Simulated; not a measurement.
# Vibrational modes of BaMn₂As₂

BaMn₂As₂, tetragonal, space group I4/mmm (No. 139). The arrows show how the atoms move in three of the vibrations at the zone centre; half a period later all arrows turn round. Modes computed with PBEsol by linear response (a plane-wave cutoff of 420 eV and 16 × 16 × 16 k-points), at the computed lattice constants.

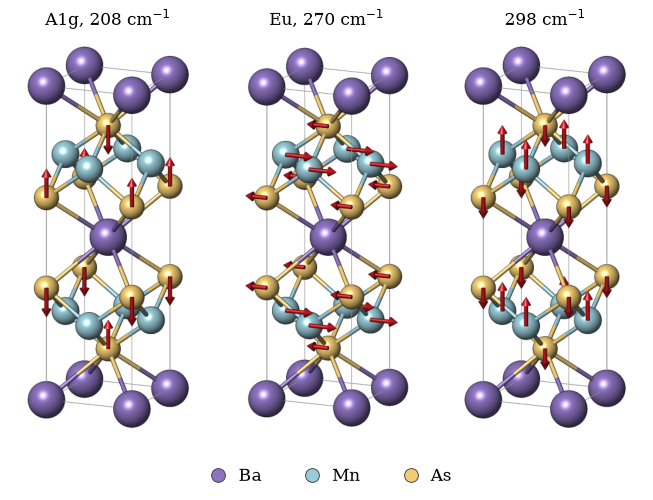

The A1g mode at 208 cm⁻¹: the Ba atom and the Mn atoms stay at rest and the As atoms move. The Eu mode at 270 cm⁻¹ is twofold, so the motion can also point elsewhere; in it Mn has 54 % of the kinetic energy. The mode at 298 cm⁻¹: only Mn and As atoms move.

The run is spin-polarised and ferromagnetic; other magnetic orders weren't compared here.

Run time: 68 s on 1 × NVIDIA GB200 (shared by up to 2 runs) with 16 threads of Arm Neoverse V2, shared host (DFPT phonons, PBEsol, spin-polarised, BaMn2As2, 5 atoms, k-mesh 16×16×16, cutoff 420 eV).
